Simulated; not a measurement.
# S_F in LaOF: formation energy and charge states

S on an F site (S_F) in LaOF (P4/nmm), in a supercell of 72 atoms. The energies are PBEsol results of an electronic-structure code. Formation energies are given with chemical potentials of the pure elements. For F that is the F-rich limit. Other conditions shift all charge states alike, by an amount that depends on the compounds of S too. The solid line is the lowest formation energy, dotted lines continue each charge state, and the slope is the charge.

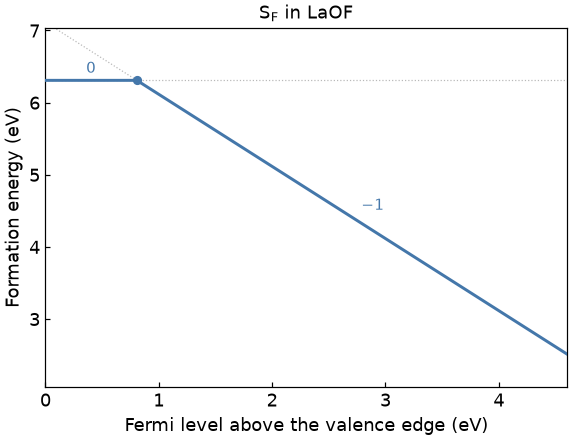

From the valence edge to the conduction edge the lowest charge state goes 0 → −1. The transition level is ε(0/−1) = 0.81 eV, counted from the valence edge.

| charge state | formation energy at the valence edge (eV) | at the conduction edge (eV) |
| --- | --- | --- |
| 0 | 6.31 | 6.31 |
| −1 | 7.11 | 2.51 |

Charge states from 0 to −1 were run. Charged states carry corrections for the periodic images and the potential's zero, of up to 0.03 eV. PBEsol gives a gap of 4.61 eV, probably less than the measured one, and it can misplace deep levels by an eV or more. S is taken from the pure element. If one of its compounds is more stable under these conditions, the defect costs more, by the same amount in every charge state. The host's structure is taken as given; whether LaOF has it at room conditions isn't tested.

Unless a measurement is named, the values are calculated.

Measured cost of this study's runs, whether or not they are used above, all on 4 threads of Arm Neoverse V2, shared host:

| run | level | formula | atoms | charge | k-mesh | cutoff | runs | wall time |
| --- | --- | --- | --- | --- | --- | --- | --- | --- |
| relaxation of atoms | PBEsol | La24SO24F23 | 72 | -1 | 1×1×1 | 420 eV | 1 | 2 min |
| relaxation of atoms | PBEsol, spin-polarised | La24SO24F23 | 72 | 0 | 1×1×1 | 420 eV | 1 | 5.7 min |
| relaxation of atoms | PBEsol | LaOF | 18 | 0 | 1×2×2 | 420 eV | 1 | 4.8 s |
| SCF and bands | PBEsol | LaOF | 6 | 0 | 7×7×5 | 420 eV | 2 | 5.5 s each |
| SCF, from a saved state | PBEsol | La24SO24F23 | 72 | -1 | 2×2×2 | 420 eV | 1 | 2.9 min |
| SCF, from a saved state | PBEsol, spin-polarised | La24SO24F23 | 72 | 0 | 2×2×2 | 420 eV | 1 | 11 min |
| SCF and fields at the nuclei, from a saved state | PBEsol, spin-polarised | La24SO24F23 | 72 | 0 | 2×2×2 | 420 eV | 1 | 6.4 min |
| SCF | PBEsol | LaOF | 18 | 0 | 2×4×4 | 420 eV | 1 | 6.7 s |
| place-levels (post-processing) | PBEsol | La24SO24F23 | 72 | 0 | – | – | 1 | 0.21 s |

Each time is that of one step. Some steps read the files of earlier runs, which need not all be listed here.
